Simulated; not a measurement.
# P2 (SMILES P#P) at r2SCAN0/def2-TZVPPD

Aim: the vertical ionisation energy of P2 at r2SCAN0/def2-TZVPPD, from 2 runs. 

Program for the calculation: unnamed code.

16 further runs of the same task are left out: 16 set aside as unsound or not needed.

**Measured values to compare with.**

From NIST CCCBDB, for the gas: vertical ionisation energy 10.62 eV.

The results are compared with them further down.

## Step 1: The structure to begin with

P2 has 2 atoms, charge 0, and is taken as a singlet. As SMILES, `P#P`. The bond length is the measured one.

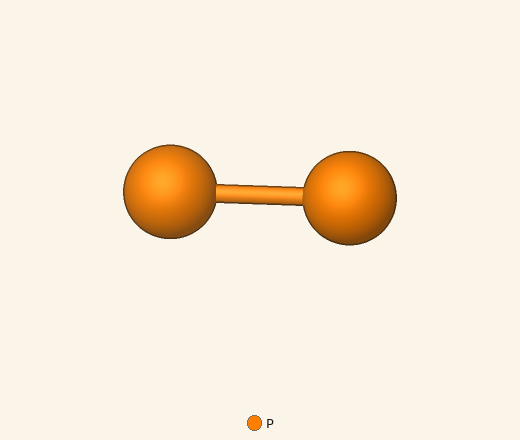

Viewed from a chosen angle; phosphorus orange.

## Step 2: A single-point energy at r2SCAN0/def2-TZVPPD

Contents of run.yaml:

```yaml
crystal:
  periodic: [false, false, false]
  atoms:
    - symbol: P
      position_ang: [0.000000, 0.000000, 0.000000]
    - symbol: P
      position_ang: [0.000000, 0.000000, 1.893400]
basis:
  gaussian: {orbitals: def2-TZVPPD.json}
output: {orbitals: {seedname: orbitals}}
total_charge: 0
hamiltonian: {xc: {name: r2SCAN0}}
accuracy: high
```

The basis set def2-TZVPPD is read from a file made from the Basis Set Exchange's data (not shown).

Started as:

```sh
$ dft run run.yaml --threads 1 --pin off --max-ram 3480MiB --events-out events.jsonl --progress --plain --runs-dir runs
```

Output:

```text
Warning: RAYON_NUM_THREADS=1 ignored (pool sized by the plan → 1); use --threads N
Functional definition: r2SCAN0
  name "r2SCAN0"
  parameter a = 0.25
  parameter k0 = 0.174
  parameter k1 = 0.065
  parameter a1 = 4.9479
  exchange = (1 - a)*r2scan_x(k0 = k0, k1 = k1, a1 = a1) + a*exact_x
  correlation = r2scan_c
1257 factors; integrals over basis functions are off by at most 3.3e-9 eV
mean field evaluation 1: about -18574.9520 eV, gradient 1.7e1 eV
mean field evaluation 2: about -18575.1653 eV, gradient 1.4e1 eV
mean field evaluation 4: about -18575.6219 eV, gradient 3.0e-1 eV
mean field evaluation 8: about -18575.6216 eV, gradient 1.5e-3 eV
mean field evaluation 16: about -18575.6216 eV, gradient 5.2e-7 eV
mean field -18575.62159092 eV, -682.6415024577 hartree, gradient 1.2e-8 eV, S^2 0.000000; 0 other end points of the search recorded, 0 dependent functions left out
reference -18575.62159136 eV, -682.6415024741 hartree; 15, 15 occupied and 81, 81 virtual orbitals, 1257 factors
Total energy: -18575.62159136 eV, -682.6415024741 hartree
```

Wall time 5.4 s (1 thread of Intel Xeon Platinum 8488C (Sapphire Rapids), shared host); peak memory 0.23 GiB.

## Step 3: The doublet cation

Contents of input.yaml:

```yaml
crystal:
  periodic: [false, false, false]
  atoms:
    - {symbol: P, position_ang: [0.000000, 0.000000, 0.000000]}
    - {symbol: P, position_ang: [0.000000, 0.000000, 1.893400]}
basis:
  gaussian: {orbitals: def2-TZVPPD.json}
accuracy: high
output: {orbitals: {seedname: orbitals}}
magnetization: {spin_polarized: true, initial_magnetization: 1}
hamiltonian: {xc: {name: r2SCAN0}}
total_charge: 1
```

The basis set def2-TZVPPD is read from a file made from the Basis Set Exchange's data (not shown).

Started as:

```sh
$ dft run input.yaml --threads 1 --pin off --max-ram 3480MiB --events-out events.jsonl --progress --plain --runs-dir runs
```

Output, shortened:

```text
Warning: RAYON_NUM_THREADS=1 ignored (pool sized by the plan → 1); use --threads N
[... 8 set-up lines as earlier in the session ...]
1257 factors; integrals over basis functions are off by at most 3.3e-9 eV
mean field evaluation 1: about -18562.4228 eV, gradient 2.2e1 eV
mean field evaluation 2: about -18563.1464 eV, gradient 2.0e1 eV
mean field evaluation 4: about -18564.7055 eV, gradient 8.9e-1 eV
mean field evaluation 8: about -18564.8298 eV, gradient 5.6e-2 eV
mean field evaluation 16: about -18564.8299 eV, gradient 1.5e-5 eV
mean field evaluation 32: about -18564.8602 eV, gradient 6.5e-1 eV
mean field evaluation 64: about -18564.8800 eV, gradient 4.2e0 eV
mean field -18565.17718277 eV, -682.2576775376 hartree, gradient 2.2e-8 eV, S^2 0.756602; 4 other end points of the search recorded, 0 dependent functions left out
reference -18565.17718451 eV, -682.2576776017 hartree; 15, 14 occupied and 81, 82 virtual orbitals, 1257 factors
Total energy: -18565.17718451 eV, -682.2576776017 hartree
```

Run time: 27 s. Hardware: 1 thread of Intel Xeon Platinum 8488C (Sapphire Rapids), shared host; peak memory 0.37 GiB.

## Step 4: Results

At r2SCAN0/def2-TZVPPD:

```
                                          quantity          value
                          singlet P2: total energy  -682.64150 Eh
                           singlet P2: HOMO energy       -8.27 eV
                           singlet P2: LUMO energy       -2.57 eV
                         singlet P2: HOMO–LUMO gap        5.69 eV
                      doublet cation: total energy  -682.25768 Eh
doublet cation: HOMO energy (highest over α and β)      -15.40 eV
 doublet cation: LUMO energy (lowest over α and β)      -12.56 eV
                              doublet cation: ⟨S²⟩          0.757
vertical ionisation energy (to the doublet cation)      10.444 eV
```

The vertical ionisation energy comes to 10.44 eV (241 kcal/mol). The negative HOMO energy of the first species, 8.27 eV, lies 2.18 eV below that difference. The measured vertical value is 10.62 eV (NIST CCCBDB): this level is 0.18 eV (1.7 %) too low.
